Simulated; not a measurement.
**Si₂H₆O: geometry relaxation**

- system: Si₂H₆O
- method: RKS PBE0-D4/def2-TZVP

Figures and captions count atoms from 1; the log counts them from 0 in places.

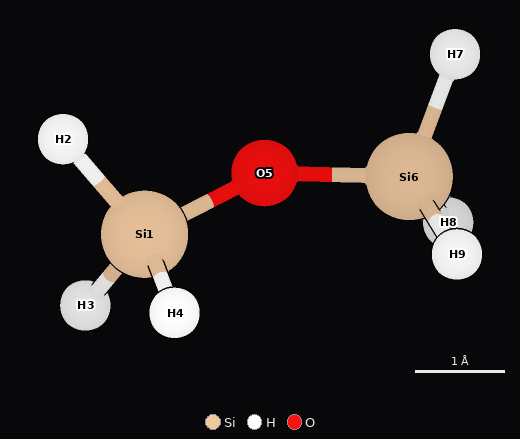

Figure 1. The structure as given in the input (ball-and-stick view, seen at a tilt; atoms are numbered from 1 in the order of the input). Bond lengths as drawn: H–Si 1.48 to 1.49 Å and O–Si 1.63 Å.

## The input
```yaml
crystal:
  periodic: [false, false, false]
  atoms:
    - {symbol: Si, position_ang: [-1.995233, -0.248289, -0.205552]}
    - {symbol: H, position_ang: [-3.227864, -0.831703, -0.789753]}
    - {symbol: H, position_ang: [-1.657656, -0.973224, 1.046908]}
    - {symbol: H, position_ang: [-2.220927, 1.187387, 0.108260]}
    - {symbol: O, position_ang: [-0.778428, -0.408548, -1.283601]}
    - {symbol: Si, position_ang: [0.501747, 0.306146, -2.005126]}
    - {symbol: H, position_ang: [0.442069, 0.028528, -3.461446]}
    - {symbol: H, position_ang: [1.764606, -0.246466, -1.452228]}
    - {symbol: H, position_ang: [0.468339, 1.774816, -1.775304]}
basis:
  gaussian: {orbitals: def2-TZVP}
hamiltonian: {xc: pbe0, dispersion: d4}
relax: {f_tol: 0.005, max_steps: 200}
```

Launched with:
```bash
dft run in.yaml --threads 8 --pin off --events-out ev --progress --plain --max-ram 19148MiB
```

## The program's output
```
Functional definition: PBE0
  name "PBE0"
  cite "Adamo & Barone, J. Chem. Phys. 110, 6158 (1999) doi:10.1063/1.478522"
  cite "Perdew, Burke & Ernzerhof, Phys. Rev. Lett. 77, 3865 (1996) doi:10.1103/PhysRevLett.77.3865"
  parent pbe
  parameter a = 0.25
  parameter kappa = 0.804
  parameter beta = 0.06672455060314922
  exchange = (1 - a)*pbe_x(kappa = kappa, mu = beta*pi^2/3) + a*exact_x
  correlation = pbe_c(beta = beta)
951 factors; their error is unknown
mean field evaluation 1: about -17890.0923 eV, gradient 5.1e1 eV
mean field evaluation 2: about -17880.5702 eV, gradient 8.8e1 eV
mean field evaluation 4: about -17894.2157 eV, gradient 7.8e-1 eV
mean field evaluation 8: about -17894.2871 eV, gradient 1.2e-1 eV
mean field -17894.28712012 eV, -657.6029224809 hartree, gradient 3.1e-5 eV, S^2 0.000000; 0 other end points of the search recorded, 0 dependent functions left out
the calculation of the forces begins
reference -17894.28715433 eV, -657.6029237381 hartree; 21, 21 occupied and 120, 120 virtual orbitals, 951 factors
relax step   1: F+E_penalty+E_count = -17894.42249979 eV  Δ(F+E_penalty+E_count) = +0.000e0 eV  max|allowed force component| = 4.724e-2 eV/Å  Δτ_max = 0.0000 Å  (24 SCF iters, accepted)
these checks for a lower state are left out or cut short: starts, cluster_reference, orbital_swaps, neighbouring_geometries, increment
951 factors; their error is unknown
mean field evaluation 16: about -17894.2176 eV, gradient 1.9e-1 eV
mean field -17894.28728462 eV, -657.6029285263 hartree, gradient 1.1e-5 eV, S^2 0.000000; 0 other end points of the search recorded, 0 dependent functions left out
the calculation of the forces begins
reference -17894.28731884 eV, -657.6029297836 hartree; 21, 21 occupied and 120, 120 virtual orbitals, 951 factors
relax step   2: F+E_penalty+E_count = -17894.42267958 eV  Δ(F+E_penalty+E_count) = -1.798e-4 eV  max|allowed force component| = 1.426e-2 eV/Å  Δτ_max = 0.0040 Å  (22 SCF iters, accepted)
these checks for a lower state are left out or cut short: starts, cluster_reference, orbital_swaps, neighbouring_geometries, increment
951 factors; their error is unknown
mean field -17894.28747879 eV, -657.6029356620 hartree, gradient 1.1e-5 eV, S^2 0.000000; 0 other end points of the search recorded, 0 dependent functions left out
the calculation of the forces begins
reference -17894.28751301 eV, -657.6029369194 hartree; 21, 21 occupied and 120, 120 virtual orbitals, 951 factors
relax step   3: F+E_penalty+E_count = -17894.42278604 eV  Δ(F+E_penalty+E_count) = -1.065e-4 eV  max|allowed force component| = 1.831e-2 eV/Å  Δτ_max = 0.0107 Å  (27 SCF iters, accepted)
these checks for a lower state are left out or cut short: starts, cluster_reference, orbital_swaps, neighbouring_geometries, increment
951 factors; their error is unknown
mean field evaluation 32: about -17894.2877 eV, gradient 2.9e-5 eV
mean field -17894.28769614 eV, -657.6029436494 hartree, gradient 1.1e-5 eV, S^2 0.000000; 0 other end points of the search recorded, 0 dependent functions left out
the calculation of the forces begins
reference -17894.28773038 eV, -657.6029449076 hartree; 21, 21 occupied and 120, 120 virtual orbitals, 951 factors
relax step   4: F+E_penalty+E_count = -17894.42284306 eV  Δ(F+E_penalty+E_count) = -5.702e-5 eV  max|allowed force component| = 8.471e-3 eV/Å  Δτ_max = 0.0150 Å  (27 SCF iters, accepted)
these checks for a lower state are left out or cut short: starts, cluster_reference, orbital_swaps, neighbouring_geometries, increment
951 factors; their error is unknown
mean field -17894.28774707 eV, -657.6029455211 hartree, gradient 1.9e-5 eV, S^2 0.000000; 0 other end points of the search recorded, 0 dependent functions left out
the calculation of the forces begins
reference -17894.28778131 eV, -657.6029467793 hartree; 21, 21 occupied and 120, 120 virtual orbitals, 951 factors
relax step   5: F+E_penalty+E_count = -17894.42285891 eV  Δ(F+E_penalty+E_count) = -1.585e-5 eV  max|allowed force component| = 2.677e-3 eV/Å  Δτ_max = 0.0057 Å  (22 SCF iters, accepted)
```

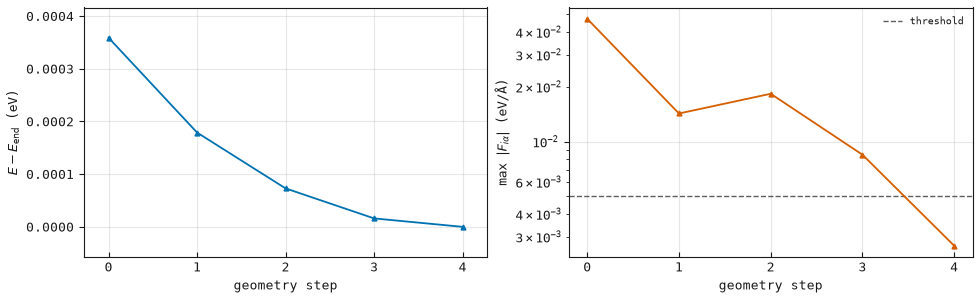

Figure 2. Progress of the relaxation, step by step (the first geometry is step 0 here and step 1 in the log).

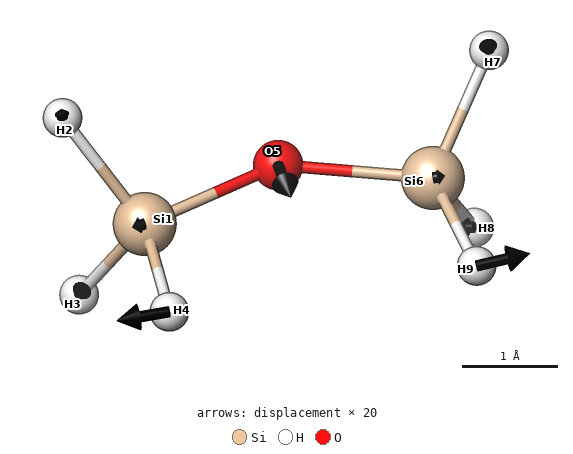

Figure 3. The starting structure with the displacements as black arrows, magnified 20 times (ball-and-stick view, seen at a tilt). The two geometries are laid on each other by the best rigid fit. Over 4 geometry steps the energy falls by next to nothing (0.0 eV). Largest force component: 0.047 eV/Å at the start, 0.0027 eV/Å at the end. The largest move after the best rigid fit is that of H9, 0.029 Å. Largest moves by element: H 0.029 Å, O 0.028 Å, Si 0.007 Å. (Atoms are counted from 1 in the order of the input.)

```
951 factors; their error is unknown
mean field -17894.28774707 eV, -657.6029455211 hartree, gradient 2.0e-5 eV, S^2 0.000000; 1 other end points of the search recorded, 0 dependent functions left out
the calculation of the forces begins
reference -17894.28778131 eV, -657.6029467793 hartree; 21, 21 occupied and 120, 120 virtual orbitals, 951 factors
Total energy: -17894.42289315 eV, -657.6079120478 hartree
Atom 0 at    -2.000754    -0.248907    -0.200996 Å, force     0.000210     0.002159     0.000853 eV/Å
Atom 1 at    -3.227741    -0.836902    -0.792370 Å, force     0.001090    -0.001622     0.000969 eV/Å
Atom 2 at    -1.651099    -0.980900     1.042890 Å, force    -0.000101    -0.001204    -0.002203 eV/Å
Atom 3 at    -2.243315     1.181666     0.125503 Å, force     0.001882     0.000552    -0.001073 eV/Å
Atom 4 at    -0.780739    -0.381580    -1.278534 Å, force    -0.002677     0.000452     0.000006 eV/Å
Atom 5 at     0.506150     0.308629    -2.009609 Å, force     0.002062     0.002349     0.001299 eV/Å
Atom 6 at     0.443880     0.019700    -3.463514 Å, force     0.000934    -0.000708     0.001217 eV/Å
Atom 7 at     1.760211    -0.253245    -1.446911 Å, force    -0.001039    -0.001674    -0.000686 eV/Å
Atom 8 at     0.490060     1.780186    -1.794301 Å, force    -0.002360    -0.000303    -0.000383 eV/Å
Dipole moment:     0.003840     0.053727     0.021879 e Å
```

## Trajectory as extended XYZ (Å, eV, eV/Å), 5 frames, from step=1 to step=5
```
9
Properties=species:S:1:pos:R:3:forces:R:3 step=1 energy=-17894.42250
Si   -1.9952   -0.2483   -0.2056   -0.0299  -0.0472   0.0297
H    -3.2279   -0.8317   -0.7898   -0.0034   0.0106  -0.0012
H    -1.6577   -0.9732    1.0469    0.0088   0.0108  -0.0158
H    -2.2209    1.1874    0.1083    0.0034   0.0103  -0.0073
O    -0.7784   -0.4085   -1.2836    0.0207   0.0259   0.0134
Si    0.5017    0.3061   -2.0051    0.0157  -0.0253  -0.0334
H     0.4421    0.0285   -3.4614    0.0025   0.0089   0.0005
H     1.7646   -0.2465   -1.4522   -0.0117   0.0006   0.0098
H     0.4683    1.7748   -1.7753   -0.0061   0.0056   0.0043
9
Properties=species:S:1:pos:R:3:forces:R:3 step=2 energy=-17894.42268
Si   -1.9954   -0.2499   -0.2050   -0.0131  -0.0113   0.0059
H    -3.2294   -0.8295   -0.7900   -0.0003  -0.0011   0.0045
H    -1.6539   -0.9728    1.0468   -0.0001   0.0008  -0.0072
H    -2.2200    1.1868    0.1062    0.0016   0.0043   0.0000
O    -0.7782   -0.4088   -1.2832    0.0119   0.0143   0.0040
Si    0.5017    0.3053   -2.0060    0.0013  -0.0095  -0.0083
H     0.4425    0.0302   -3.4627    0.0045   0.0012   0.0013
H     1.7626   -0.2467   -1.4488   -0.0036  -0.0018  -0.0004
H     0.4667    1.7740   -1.7750   -0.0022   0.0032   0.0002
9
Properties=species:S:1:pos:R:3:forces:R:3 step=3 energy=-17894.42279
Si   -1.9971   -0.2496   -0.2037   -0.0183  -0.0044   0.0133
H    -3.2283   -0.8323   -0.7911   -0.0026  -0.0026   0.0018
H    -1.6530   -0.9755    1.0453    0.0010  -0.0013  -0.0036
H    -2.2282    1.1849    0.1127    0.0002   0.0061   0.0010
O    -0.7790   -0.3985   -1.2812    0.0085  -0.0009  -0.0014
Si    0.5031    0.3064   -2.0071    0.0101   0.0008  -0.0100
H     0.4426    0.0265   -3.4627    0.0031  -0.0003  -0.0021
H     1.7617   -0.2492   -1.4485   -0.0007  -0.0031   0.0010
H     0.4749    1.7759   -1.7816   -0.0013   0.0056   0.0001
9
Properties=species:S:1:pos:R:3:forces:R:3 step=4 energy=-17894.42284
Si   -2.0005   -0.2487   -0.2015    0.0080   0.0018  -0.0037
H    -3.2286   -0.8371   -0.7903    0.0029   0.0042  -0.0020
H    -1.6515   -0.9804    1.0425    0.0002   0.0022   0.0031
H    -2.2393    1.1837    0.1219   -0.0009  -0.0085  -0.0005
O    -0.7801   -0.3851   -1.2787   -0.0065   0.0029  -0.0040
Si    0.5056    0.3085   -2.0092   -0.0026  -0.0005   0.0052
H     0.4455    0.0217   -3.4637   -0.0031   0.0003   0.0025
H     1.7600   -0.2539   -1.4475   -0.0003   0.0046   0.0006
H     0.4855    1.7800   -1.7914    0.0023  -0.0071  -0.0012
9
Properties=species:S:1:pos:R:3:forces:R:3 step=5 energy=-17894.42286
Si   -2.0008   -0.2489   -0.2010    0.0002   0.0022   0.0009
H    -3.2277   -0.8369   -0.7924    0.0011  -0.0016   0.0010
H    -1.6511   -0.9809    1.0429   -0.0001  -0.0012  -0.0022
H    -2.2433    1.1817    0.1255    0.0019   0.0006  -0.0011
O    -0.7807   -0.3816   -1.2785   -0.0027   0.0005   0.0000
Si    0.5061    0.3086   -2.0096    0.0021   0.0023   0.0013
H     0.4439    0.0197   -3.4635    0.0009  -0.0007   0.0012
H     1.7602   -0.2532   -1.4469   -0.0010  -0.0017  -0.0007
H     0.4901    1.7802   -1.7943   -0.0024  -0.0003  -0.0004
```

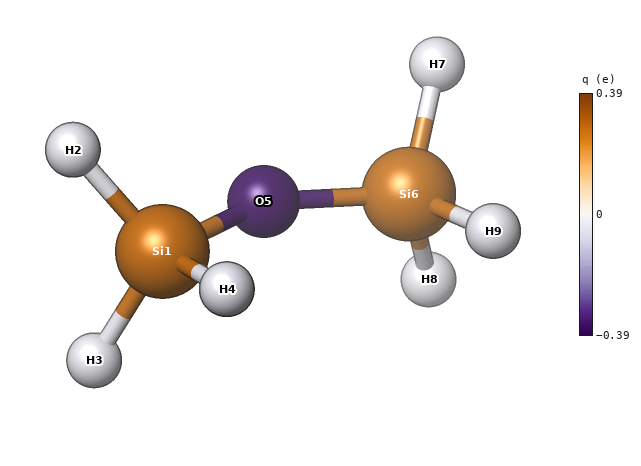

Figure 4. Mulliken charges, as the colour of each atom (ball-and-stick view, seen at a tilt; atoms are numbered from 1 in the order of the input; Mulliken charges depend strongly on the basis). By element: Si +0.28, H −0.04 to −0.03 and O −0.37 e.

## Results in brief

| quantity | value |
| --- | --- |
| outcome | converged |
| total energy | −17894.4229 eV |
| mean-field energy | −17894.2878 eV |
| dispersion energy | −0.1351 eV |
| SCF solution under orbital rotations | stable |
| largest force (length of the vector) at the end | 0.003 eV/Å |
| dipole moment | 0.28 D |
| hardware | 8 threads of Arm Neoverse V1, 23 GiB of memory available, shared host |
| wall time | 4.4 s (CPU time 30 s) |
| peak memory | 0.72 GiB |
